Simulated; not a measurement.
Single-point calculation of Hf$_{2}$Cu

System: Hf$_{2}$Cu (I4/mmm, 3 atoms in the cell).
Method: DFT PBE, scalar-relativistic, plane waves, PAW, no spin polarisation.

The structure derives from an entry of the Crystallography Open Database. Figures and captions count atoms from 1; the log counts them from 0 in places.

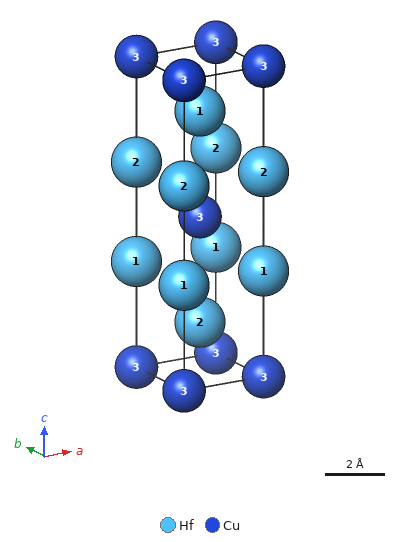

The structure as given in the input (spheres-only view of the cell 2 times as large as that of the calculation, set on its symmetry axes, seen at an oblique angle; atoms are numbered from 1 in the order of the input).

**Key numbers**

- outcome: converged
- space group (tolerance 0.01 Å): I4/mmm (139)
- electrons treated: 71
- free energy: −38068.3485 eV
- Fermi energy: 19.485 eV
- gap on the k-point mesh: none (metallic)
- largest force (length of the vector): 0.698 eV/Å
- hardware: 1 thread of Arm Neoverse N1, 98 GiB of memory available, shared host
- wall time: 35 s
- peak memory: 0.52 GiB

**Remarks**

Spin–orbit coupling is left out, which matters for Hf.

**Input**
```yaml
crystal:
  lattice:
    - [0.0, -3.1695, 0.0]
    - [3.1695, 0.0, 0.0]
    - [-1.58475, 1.58475, 5.56665]
  atoms:
    - { symbol: Hf, position: [0.34, 0.34, 0.68] }
    - { symbol: Hf, position: [0.66, 0.66, 0.32] }
    - { symbol: Cu, position: [0.0, 0.0, 0.0] }
basis:
  ecutwfc: 420
  fft_grid_basis: typed
kpoints:
  mp_grid: { grid: [12, 12, 12] }
hamiltonian:
  xc: pbe
  pseudopotentials: { kind: paw }
scf:
  occupations: { method: gaussian, width: 0.05 }
  n_extra_bands: 6
output:
  forces: true
  stress: false
  eigenvalues: true
  bader: false
  write_density: false
  volumetric_format: npy
  band_densities:
    - { e_range: [-0.25, 0.25] }
    - { e_range: [-1.2, 0.0] }
    - { e_range: [0.0, 1.2] }
    - { e_range: [-7.93, -5.27] }
    - { e_range: [-5.27, -2.64] }
    - { e_range: [-11.84, -11.69] }
  dos:
    e_range: [-30, 8]
    de: 0.02
    method: { smearing: { sigma: 0.03, scheme: gaussian } }
    projected: { site_lists: { Cu: [Cu], Hf: [Hf] } }
checkpoint:
  read: start.run
  write: ck
  compress: false
  write_wavefunctions: false
  write_every: 100000
```

Run as:
```bash
dft run input.yaml --threads 1 --pin off --max-ram 2560MiB --backend cpu --events-out ev --progress --plain --runs-dir out
```

**The program's output**
```
scf.n_extra_bands = 6 over 36 filled bands (N_el = 71.0): the run solves 42 bands
Engine: dft, aarch64-unknown-linux-gnu
Pseudopotentials: kind: paw
Pseudopotential: Hf, paw, valence charge 26, recommended cutoff 420 eV (normal), Hf.paw
Pseudopotential: Cu, paw, valence charge 19, recommended cutoff 420 eV (normal), Cu.paw
Functional definition: PBE
  parameter kappa = 0.804
  parameter beta = 0.06672455060314922
  exchange = pbe_x(kappa = kappa, mu = beta*pi^2/3)
  correlation = pbe_c(beta = beta)
Crystal: 3 atoms, lattice volume = 55.921 Å³
Basis set: ecut = 420 eV, 1087 PW (Γ), exchange–correlation on 48×48×90 points (8 copies of the dense FFT grid, shifted against one another)
Bands: 42, of which v1, the nominal top of the filled ones, is band 36 counted from 1 (35 counted from 0)
Symmetry: 16 space group operations
Space group: I4/mmm (ITA 139), of the structure as read, at distance tolerance 3.8e-5 Å
k-points: 163 of 1728
Non-local potential: Hf, projectors of the file, l = 0: 3, l = 1: 2, l = 2: 2, l = 3: 3
Non-local potential: Cu, projectors of the file, l = 0: 3, l = 1: 2, l = 2: 3, l = 3: 1
PAW form: soft (Blöchl's): semilocal exchange-correlation on the pseudo side does not see the compensation charge
PAW one-centre angular grid: Hf, 590 points (default); XC on 64 Gauss nodes
PAW one-centre angular grid: Cu, 590 points (default); XC on 64 Gauss nodes
Initial density: read from a saved state, or passed on in memory by an earlier SCF of this step, an earlier step, the calling program or the single point that the run made first
Stability of the state it starts from, as read at its close in the unpolarized treatment: not read negative (Ritz values of 1 − χ₀K, real part plus size of imaginary part, from 0.88 to 1.4, by its mixing steps under the symmetry group of the SCF that read it)
Initial wavefunctions: pseudopotential atomic-orbital guess
Functional: x = pbe(κ = 0.804, μ = 0.2195149727645171), c = pbe(β = 0.06672455060314922)
iter 1 solved again at ethr=4.48e-9 eV; its pass at ethr=3.10e-3 eV (dr2=3.18e-6 eV) is discarded
SCF iter   1: F=—  HF=-38068.348475 eV  |F-HF|=—  |Δ(HF+E_count)|=         —  Δρ=1.21e-5  dr2=6.80e-8  ethr=4.48e-9  ⟨swp⟩=5.3  Hψ=49117  notcnv=0
preconditioner: auto → Kerker (q_TF=auto, 2.839 Å⁻¹)  [metal: Δε(μ)=0.002 eV  Ē_g=15.351 eV  σ=0.050 eV  W_gap=0.02  n_scr=24 (ndim 8)  ℏωp=38.1 eV  f_vac=0.000  D(μ)=1.56/eV (n_scr^D=10)]
SCF iter   2: F=-38068.348475 eV  HF=-38068.348475 eV  |F-HF|=9.30e-9  |Δ(HF+E_count)|=   2.74e-8  Δρ=6.49e-6  dr2=2.62e-8  ethr=9.58e-11  ⟨swp⟩=9.9  Hψ=36127  notcnv=0
SCF 1 converged in 2 iterations: F = -38068.348475 eV  dr2 = 2.62e-8
  greatest PAW one-centre occupation: 1.000 electrons in one spin orbital (limit 2), on the Cu atom at site 2 (counted from 0), in its partial waves of l = 0
NSCF: frozen V_eff on 6 k-points
SCF converged after 2 iterations
Free energy (F): -38068.348475 eV
Harris-Foulkes:  -38068.348475 eV  (|F-HF|=9.30e-9)
Internal energy: -38068.346525 eV  (E = F + TS)
E sigma→0 (E₀):  -38068.347500 eV
Entropy (-TS):   -0.001950 eV (-0.650 meV/atom)
Fermi energy:    19.484721 eV
--- Per-component energies (eV) ---
  E_band       = -263.034433
  E_kinetic    = 1149.070333
  E_local      = -14121.718538  (includes V_loc(G=0)·N_el)
  E_nonlocal   = -2102.891034
  E_hartree    = 6532.281970
  E_xc         = -690.748351
  E_vxc        = -649.213518  (∫ρ·V_xc dr)
  E_paw        = -15515.572873  (= ΣΔE_a)
  E_vpaw       = 2397.154990  (= ΣTr[D̂ρ^β])
  E_aug_tail   = 0.000271  (compensation charges beyond the density's cutoff)
  E_ewald      = -13318.768303
  E_smearing   = -0.001950  (= −TS)
  E_closure    = 0.000000  (closes the sum)
  Σ components = -38068.348475   (vs F -38068.348475, Δ=0.00e0)
--- Forces (eV/Å), atoms counted from 1 ---
  atom   1  Hf    -0.00000000     0.00000000     0.69811088
  atom   2  Hf     0.00000000     0.00000000    -0.69811088
  atom   3  Cu     0.00000000     0.00000000     0.00000000
  max |Σ_I F_I| component: 2.11e-28 eV/Å
--- Band table (eV; the first three rows and the last of 163) ---
  k-point 0: bands = ["-93.5876", "-50.9675", "-50.9675", "-50.8978", "-42.3624", "-42.2811", "-11.3289", "-10.9330", "-10.9330", "-10.7389", "-10.6698", "-10.6698", "7.6833", "7.6990", "7.6990", "7.7007", "7.7139", "7.7186", "7.7206", "7.7206", "7.7390", "7.7448", "7.7448", "7.7595", "7.7595", "7.7650", "11.5727", "15.5784", "15.6714", "15.6821", "16.3582", "16.3582", "16.5040", "17.6106", "18.4374", "20.2547", "21.7575", "21.7575", "22.5979", "22.7664", "22.9444", "22.9444"]
  k-point 1: bands = ["-93.5876", "-50.9675", "-50.9675", "-50.8978", "-42.3623", "-42.2813", "-11.3247", "-10.9333", "-10.9333", "-10.7436", "-10.6695", "-10.6695", "7.6830", "7.6990", "7.6990", "7.7008", "7.7136", "7.7191", "7.7206", "7.7206", "7.7394", "7.7444", "7.7444", "7.7598", "7.7598", "7.7649", "11.6209", "15.4903", "15.6310", "15.6711", "16.3583", "16.3583", "16.5043", "17.6341", "18.4435", "20.2448", "21.6573", "21.6573", "22.5447", "22.9920", "23.0994", "23.0994"]
  k-point 2: bands = ["-93.5876", "-50.9675", "-50.9675", "-50.8978", "-42.3619", "-42.2817", "-11.3129", "-10.9342", "-10.9342", "-10.7567", "-10.6686", "-10.6686", "7.6823", "7.6993", "7.6993", "7.7012", "7.7130", "7.7201", "7.7206", "7.7206", "7.7402", "7.7435", "7.7435", "7.7606", "7.7606", "7.7645", "11.7641", "15.1914", "15.5785", "15.6421", "16.3587", "16.3587", "16.5051", "17.6983", "18.4570", "20.2167", "21.4540", "21.4540", "22.5939", "23.4151", "23.4645", "23.4645"]
  k-point 162: bands = ["-93.5873", "-50.9707", "-50.9707", "-50.8972", "-42.2821", "-42.2802", "-11.3872", "-11.3872", "-10.9756", "-10.9730", "-10.9730", "-10.9107", "7.7019", "7.7019", "7.7099", "7.7134", "7.7134", "7.7134", "7.7313", "7.7313", "7.7353", "7.7353", "7.7401", "7.7477", "7.7529", "7.7536", "15.3888", "15.3951", "15.8724", "15.8724", "16.7986", "16.8384", "17.4735", "17.6324", "17.6324", "19.9035", "19.9035", "21.8388", "22.9144", "24.1920", "24.1920", "26.2114"]
--- Band densities, each state counted as filled ---
  window                                       electrons  max residual (eV)  cut levels
  e_range: [-0.25, 0.25]                        0.777778             3.6e-4           0
  e_range: [-1.2, 0]                            3.078704             2.4e-6           0
  e_range: [0, 1.2]                             2.777778             4.9e-4           0
  e_range: [-7.93, -5.27]                       0.920139             1.6e-6           0
  e_range: [-5.27, -2.64]                      11.482639             2.4e-6           0
  e_range: [-11.84, -11.69]                    28.000000             2.4e-6           0
```

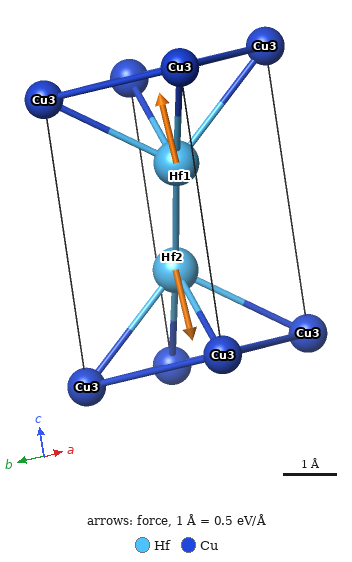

Forces on the atoms as orange arrows (ball-and-stick view of the cell of the calculation, seen at an oblique angle; atoms are numbered from 1 in the order of the input). The largest act on Hf1, Hf2 (0.70 eV/Å). The geometry is not a stationary point of this energy.

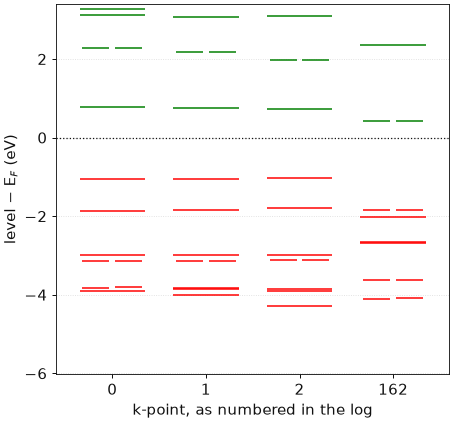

Kohn–Sham levels near the Fermi level (dotted) at the few k-points that the log prints; levels within 0.02 eV of each other stand side by side. The system is metallic on the full mesh.
